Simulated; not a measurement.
GeSi₇: single-point calculation

System: GeSi₇ (8 atoms in the cell).
Method: DFT PBE, scalar-relativistic, plane waves, PAW, PAW set soft_1, no spin polarisation.

The structure derives from a Materials Project entry. Figures and captions count atoms from 1; the log counts them from 0 in places.

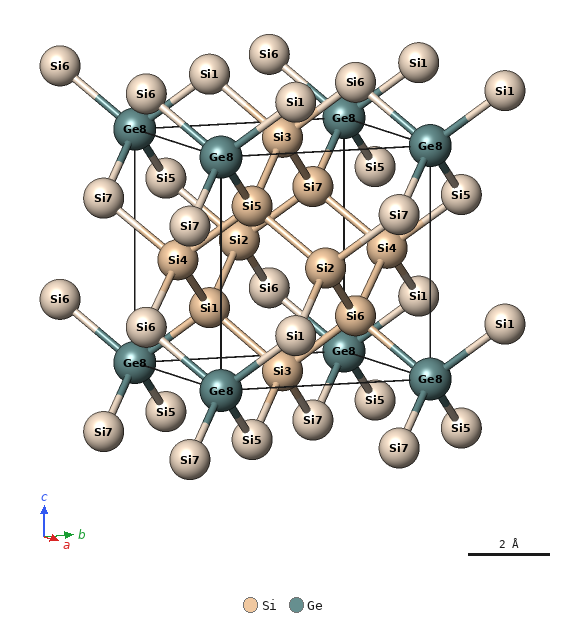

Fig. 1: The input geometry (ball-and-stick view of the cell of the calculation, seen slightly off an axis; neighbours outside the cell are drawn fainter; atoms are numbered from 1 in the order of the input). An atom can appear more than once, as a periodic image. Near neighbours in the periodic cell (some may lie outside the picture): Si has 1 Ge at 2.49 Å and 3 Si at 2.45 to 2.46 Å; Si has 4 Si at 2.45 to 2.46 Å; Ge has 4 Si at 2.49 Å.

## The input
```yaml
crystal:
  lattice:
    - [5.6137682609, 0.0, 0.0]
    - [0.0, 5.6137682609, 0.0]
    - [0.0, 0.0, 5.8439327596]
  atoms:
    - { symbol: Si, position: [0.2529043757, 0.2529043757, 0.2529043757] }
    - { symbol: Si, position: [0.0, 0.5, 0.5] }
    - { symbol: Si, position: [0.5, 0.5, 0.0] }
    - { symbol: Si, position: [0.5, 0.0, 0.5] }
    - { symbol: Si, position: [0.7470956243, 0.2529043757, 0.7470956243] }
    - { symbol: Si, position: [0.7470956243, 0.7470956243, 0.2529043757] }
    - { symbol: Si, position: [0.2529043757, 0.7470956243, 0.7470956243] }
    - { symbol: Ge, position: [0.0, 0.0, 0.0] }
basis:
  ecutwfc: 420
kpoints:
  mp_grid: { grid: [8, 8, 8] }
hamiltonian:
  xc: pbe
  pseudopotentials: { kind: paw, paw: { folder: soft_1 } }
scf:
  occupations: { method: gaussian, width: 0.05 }
output:
  forces: true
  stress: true
  eigenvalues: true
  write_density: true
  write_potential: true
  elf: true
  volumetric_format: npy
```

Run on 2 threads of Intel Xeon (Granite Rapids), 32 GiB of memory available, shared host.

Launched with:
```bash
dft run input.yaml --threads 2 --pin off --max-ram 4096MiB --backend cpu --events-out ev --progress --plain --runs-dir out
```

## The program's output
```
Engine: dft, x86_64-unknown-linux-gnu
Pseudopotentials: kind: paw
Pseudopotential: Si, paw, valence charge 4, recommended cutoff 420 eV (normal), [file]
Pseudopotential: Ge, paw, valence charge 14, recommended cutoff 420 eV (normal), [file]
Functional definition: PBE
  parameter kappa = 0.804
  parameter beta = 0.06672455060314922
  exchange = pbe_x(kappa = kappa, mu = beta*pi^2/3)
  correlation = pbe_c(beta = beta)
Crystal: 8 atoms, lattice volume = 184.168 Å³
Basis set: ecut = 420 eV, 3591 PW (Γ), exchange–correlation on 80×80×80 points (8 copies of the dense FFT grid, shifted against one another)
Bands: 29, of which v1, the nominal top of the filled ones, is band 21 counted from 1 (20 counted from 0)
Symmetry: 8 space group operations
Space group: P-42m (ITA 111), of the structure as read, at distance tolerance 5.7e-5 Å
k-points: 75 of 512 (time reversal used)
Non-local potential: Si, projectors of the file, l = 0: 2, l = 1: 2, l = 2: 1
Non-local potential: Ge, projectors of the file, l = 0: 2, l = 1: 2, l = 2: 3, l = 3: 1
PAW form: soft (Blöchl's): semilocal exchange-correlation on the pseudo side does not see the compensation charge
PAW one-centre angular grid: Si, 110 points (default); XC on 64 Gauss nodes
PAW one-centre angular grid: Ge, 590 points (default); XC on 64 Gauss nodes
Initial density: superposition of atomic densities (chi_scale 0.1, normalization cell, long waves kept (reshape's long-wave potential 0.01 eV rms))
Initial wavefunctions: pseudopotential atomic-orbital guess
Functional: x = pbe(κ = 0.804, μ = 0.2195149727645171), c = pbe(β = 0.06672455060314922)
SCF iter   1: F=—  HF=-8745.576144 eV  |F-HF|=—  |Δ(HF+E_count)|=         —  Δρ=3.85e-2  dr2=2.52e0  ethr=3.10e-3  ⟨swp⟩=8.6  Hψ=12280  notcnv=0  defer=1
preconditioner: auto → Resta (q_TF=auto, 2.133 Å⁻¹)  ε∞=5.2  [insulator: Δε(μ)=0.645 eV  Ē_g=7.548 eV  σ=0.050 eV  W_gap=1.00  n_scr=26 (ndim 8)  ℏωp=15.5 eV  f_vac=0.000  D(μ)=0.00/eV (n_scr^D=0)  ε∞_Penn≈5.2]
SCF iter   2: F=—  HF=-8745.277059 eV  |F-HF|=—  |Δ(HF+E_count)|=   2.99e-1  Δρ=2.28e-2  dr2=9.07e-1  ethr=3.10e-3  ⟨swp⟩=1.8  Hψ=2879  notcnv=0  defer=70
SCF iter   3: F=—  HF=-8745.139433 eV  |F-HF|=—  |Δ(HF+E_count)|=   1.38e-1  Δρ=2.71e-3  dr2=1.59e-2  ethr=2.16e-3  ⟨swp⟩=3.1  Hψ=3906  notcnv=0  defer=157
SCF iter   4: F=—  HF=-8745.129895 eV  |F-HF|=—  |Δ(HF+E_count)|=   9.54e-3  Δρ=1.51e-3  dr2=5.53e-3  ethr=3.78e-5  ⟨swp⟩=2.0  Hψ=3906  notcnv=0  defer=222
SCF iter   5: F=—  HF=-8745.135223 eV  |F-HF|=—  |Δ(HF+E_count)|=   5.33e-3  Δρ=4.44e-4  dr2=5.47e-4  ethr=1.32e-5  ⟨swp⟩=2.0  Hψ=3184  notcnv=0  defer=222
SCF iter   6: F=—  HF=-8745.136230 eV  |F-HF|=—  |Δ(HF+E_count)|=   1.01e-3  Δρ=6.71e-5  dr2=9.11e-6  ethr=1.30e-6  ⟨swp⟩=2.0  Hψ=3153  notcnv=0  defer=222
SCF iter   7: F=—  HF=-8745.136312 eV  |F-HF|=—  |Δ(HF+E_count)|=   8.19e-5  Δρ=1.01e-5  dr2=1.40e-7  ethr=2.17e-8  ⟨swp⟩=2.0  Hψ=3745  notcnv=0  defer=222
SCF iter   8: F=-8745.136313 eV  HF=-8745.136313 eV  |F-HF|=9.49e-9  |Δ(HF+E_count)|=   7.52e-7  Δρ=1.76e-6  dr2=8.50e-9  ethr=2.38e-10  ⟨swp⟩=17.0  Hψ=17746  notcnv=0
SCF 1 converged in 8 iterations: F = -8745.136313 eV  dr2 = 8.50e-9
  greatest PAW one-centre occupation: 0.998 electrons in one spin orbital (limit 2), on the Ge atom at site 7 (counted from 0), in its partial waves of l = 2
SCF converged after 8 iterations
Free energy (F): -8745.136313 eV
Harris-Foulkes:  -8745.136313 eV  (|F-HF|=9.49e-9)
Internal energy: -8745.136313 eV  (E = F + TS)
E sigma→0 (E₀):  -8745.136313 eV
Fermi energy:    5.601328 eV
--- Per-component energies (eV) ---
  E_band       = -172.841606
  E_kinetic    = 362.422587
  E_local      = -3068.529452  (includes V_loc(G=0)·N_el)
  E_nonlocal   = 372.719459
  E_hartree    = 1426.110239
  E_xc         = -459.617174
  E_vxc        = -389.816492  (∫ρ·V_xc dr)
  E_paw        = -5593.047268  (= ΣΔE_a)
  E_vpaw       = -301.859425  (= ΣTr[D̂ρ^β])
  E_aug_tail   = 0.000273  (compensation charges beyond the density's cutoff)
  E_ewald      = -1785.194977
  E_smearing   = -0.000000  (= −TS)
  E_closure    = 0.000000  (closes the sum)
  Σ components = -8745.136313   (vs F -8745.136313, Δ=0.00e0)
--- Forces (eV/Å), atoms counted from 1 ---
  atom   1  Si     0.01219321     0.01219321     0.00845433
  atom   2  Si    -0.00000000     0.00000000     0.00000000
  atom   3  Si    -0.00000000     0.00000000     0.00000000
  atom   4  Si    -0.00000000     0.00000000     0.00000000
  atom   5  Si    -0.01219321     0.01219321    -0.00845433
  atom   6  Si    -0.01219321    -0.01219321     0.00845433
  atom   7  Si     0.01219321    -0.01219321    -0.00845433
  atom   8  Ge    -0.00000000     0.00000000     0.00000000
  max |Σ_I F_I| component: 2.78e-17 eV/Å
--- Stress (GPa, compression-positive) ---
       -5.630287       0.000000       0.000000
        0.000000      -5.630287       0.000000
        0.000000       0.000000      -9.407692
  P = ⅓ Tr σ = -6.8894 GPa (-68.894 kbar)
--- Band table (eV; the first three rows and the last of 75) ---
  k-point 0: bands = ["-18.8263", "-18.8239", "-18.8239", "-18.8113", "-18.8064", "-5.9887", "-2.7541", "-2.3301", "-2.2802", "-2.1712", "-2.1334", "-2.1334", "2.5935", "2.6253", "2.6253", "2.6606", "2.8990", "2.8990", "5.0871", "5.3662", "5.3662", "5.8328", "6.1344", "6.1344", "6.2201", "6.4281", "6.4383", "6.8676", "7.7332"]
  k-point 1: bands = ["-18.8263", "-18.8239", "-18.8239", "-18.8113", "-18.8064", "-5.9310", "-3.2716", "-2.4810", "-2.1590", "-2.1198", "-2.1198", "-1.5226", "2.4764", "2.4977", "2.4977", "2.5221", "2.9510", "2.9510", "4.5234", "5.1473", "5.1473", "6.0762", "6.3639", "6.4141", "6.4141", "6.4917", "6.7128", "7.4083", "7.7637"]
  k-point 2: bands = ["-18.8263", "-18.8239", "-18.8239", "-18.8113", "-18.8064", "-5.7585", "-3.9552", "-2.4616", "-2.1287", "-2.0859", "-2.0859", "-0.5983", "2.2288", "2.2293", "2.2293", "2.2394", "3.1097", "3.1097", "3.5331", "4.6827", "4.6827", "6.2595", "6.8908", "7.1499", "7.1499", "7.1767", "7.2062", "7.4725", "8.2762"]
  k-point 74: bands = ["-18.8263", "-18.8240", "-18.8240", "-18.8111", "-18.8063", "-4.2616", "-3.8855", "-3.8855", "-3.8825", "-1.4672", "-1.1569", "-1.1547", "-1.1547", "3.8747", "3.9682", "3.9682", "4.1226", "4.2147", "4.2737", "4.4432", "4.4432", "5.8771", "6.2342", "6.2915", "6.2915", "8.4663", "8.4663", "8.6575", "8.6581"]
```

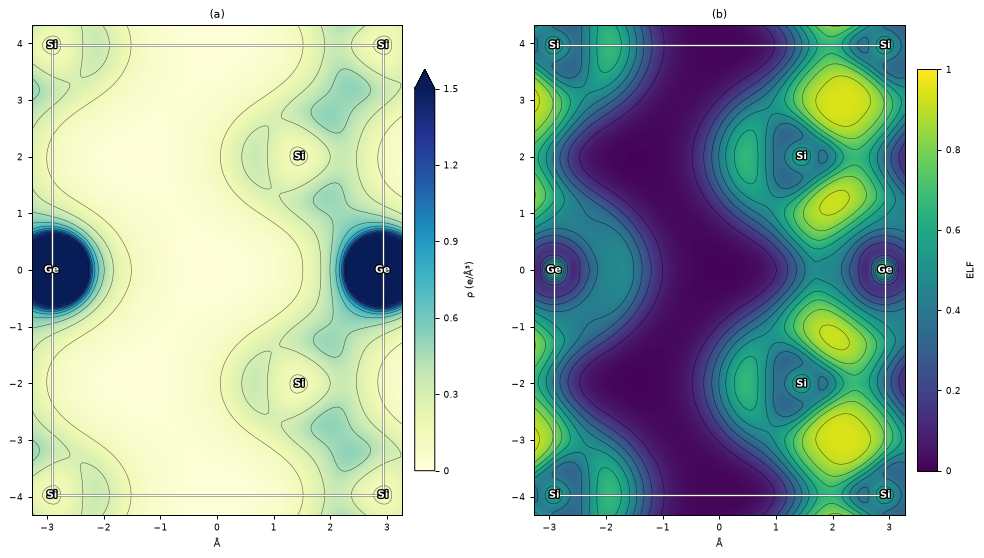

Fig. 2: (a) valence charge density (pseudo); (b) electron localisation function on the (110) plane of the conventional cell. Si–Ge (2.49 Å): ρ at the midpoint is about 0.48 e/Å³; the ELF peaks at about 0.90 between the atoms (a covalent bond). Away from the nuclei the density in this plane falls to 0.01 e/Å³ at its lowest. The strong features right at Ge lie inside the PAW spheres (semicore, d or f shells) and say nothing about bonding. In a PAW calculation such maps are meaningful between the atoms, not at the nuclei.

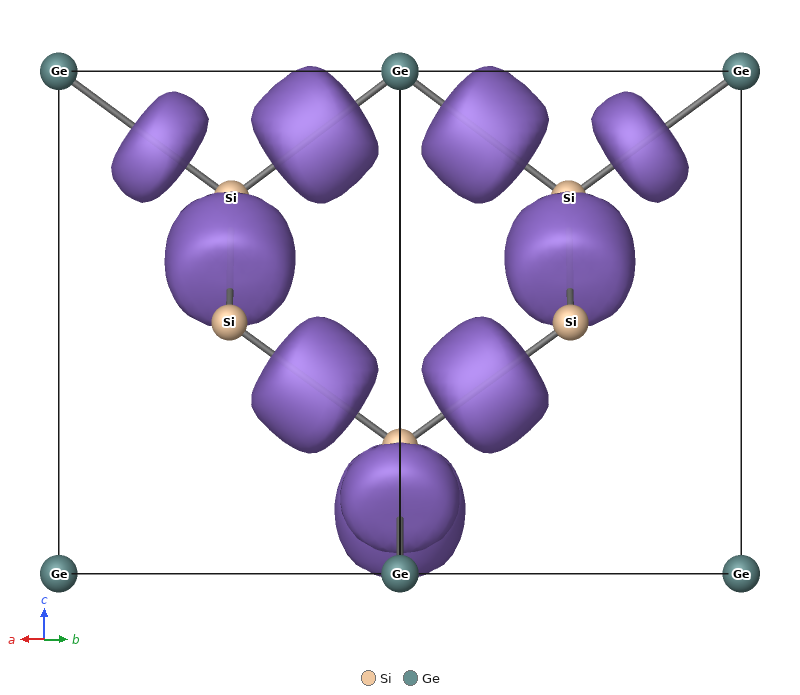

Fig. 3: Isosurface of the electron localisation function at 0.75 (purple), seen along [110]. Core shells and regions of very low density are left out. Sticks mark near contacts. The outline is the cell set on symmetry axes.

## Key numbers

| quantity | value |
| --- | --- |
| outcome | converged |
| space group (tolerance 0.01 Å) | P-42m (111) |
| electrons treated | 42 |
| free energy | −8745.1363 eV |
| Fermi energy | 5.601 eV |
| gap on the k-point mesh | 0.47 eV |
| pressure | −6.89 GPa |
| largest force (length of the vector) | 0.019 eV/Å |
| wall time | 12 s (CPU time 23 s) |
| peak memory | 0.61 GiB |

## Remarks

The cell is under a tension of 6.9 GPa at this level, so it is not at its equilibrium volume.
